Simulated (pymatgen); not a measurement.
# Two forms of BaNaPO₄ told apart by their powder lines

BaNaPO₄ is shown here in two structures: trigonal P3m1 with a = 5.697 Å and c = 7.313 Å, and orthorhombic Pnma with a = 7.727 Å, b = 5.534 Å and c = 10.261 Å; both cells were computed by DFT. Both X-ray powder patterns were calculated from the crystal structure from 5° to 45° for Cu Kα₁ radiation (1.5406 Å) (kinematic theory, neutral, spherical atoms, B factors of 0.6 to 1.0 Å²). Lines under 0.5 % of the strongest are left out.

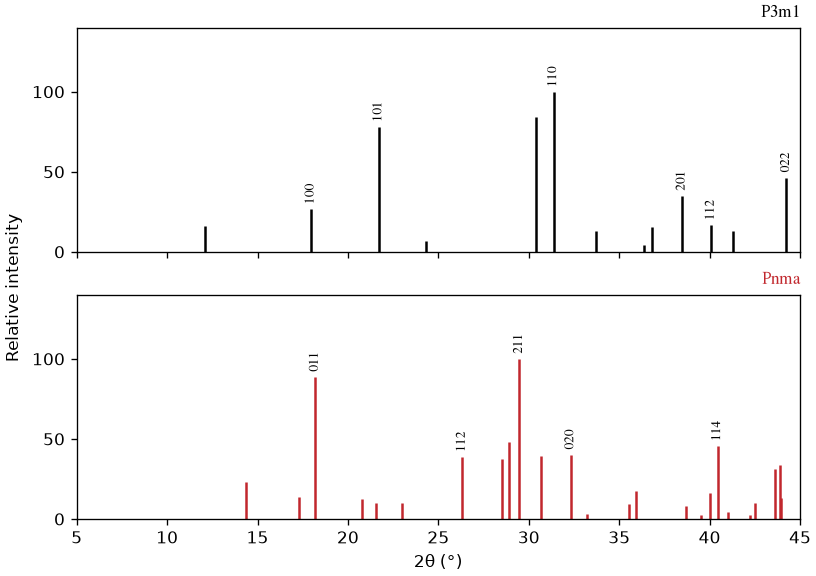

A line at 31.38° (100 %) points to P3m1: Pnma has none within 0.6° of it. A line at 29.48° (100 %) points to Pnma: P3m1 has none within 0.6° of it. The P3m1 form takes 14.7 Å³ an atom, the Pnma form 15.7 Å³. The simulation doesn't tell which of the two is stable.

Run times and hardware (pymatgen, X-ray powder pattern, BaNaPO4): 2 runs, 1.5 s each, on 1 thread of Arm Neoverse V1, shared host.
